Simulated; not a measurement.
The coordinates of a crystal:

```
CELL_PARAMETERS angstrom
3.32133 0.00000 0.00000
-1.66067 2.87636 0.00000
0.00000 0.00000 18.00893
ATOMIC_POSITIONS crystal
Mg 0.33333 0.66667 0.88948
Mg 0.00000 0.00000 0.77719
N 0.66667 0.33333 0.83333
Cl 0.00000 0.00000 0.00000
Mg 0.00000 0.00000 0.22282
Mg 0.66667 0.33333 0.11052
N 0.33333 0.66667 0.16667
Cl 0.66667 0.33333 0.33333
Mg 0.66667 0.33333 0.55615
Mg 0.33333 0.66667 0.44385
N 0.00000 0.00000 0.50000
Cl 0.33333 0.66667 0.66667
```

### Give a crystallographic description of this input.

The stoichiometry is Mg2NCl. Its lattice is rhombohedral (trigonal R), its space group R-3m (No. 166). It has 12 atoms to the cell (6 Mg, 3 N, 3 Cl). Around each Mg lie three N and three Cl in a distorted octahedral arrangement (2.17 Å to N, 2.76 Å to Cl). The coordination shell of N holds six Mg in a distorted octahedral arrangement at 2.17 Å. About every Cl there are six Mg at 2.76 Å. The bonds build a three-dimensional framework.

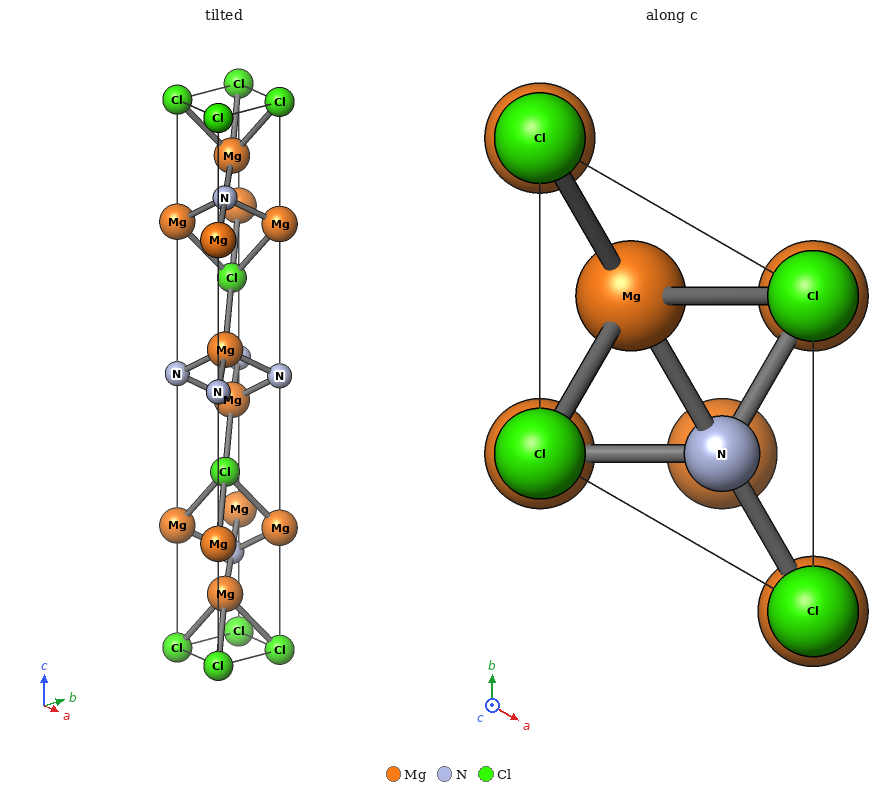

A ball-and-stick picture of a crystal structure, seen slightly off an axis and along the c axis. The edges of the conventional unit cell are marked.

Its origin is a structure listed in the Materials Project. Earlier steps of the study may have refined or changed the cell and positions. It went into a calculation with the program.

Cost: the PBEsol single point behind this (16 atoms in its input) took 5.3 s on 4 threads (processor not recorded). Launch command: `dft run input.yaml --threads 4 --pin off --max-ram 5120MiB --backend cpu --events-out ev --progress --plain --runs-dir out`. The program was a development build.
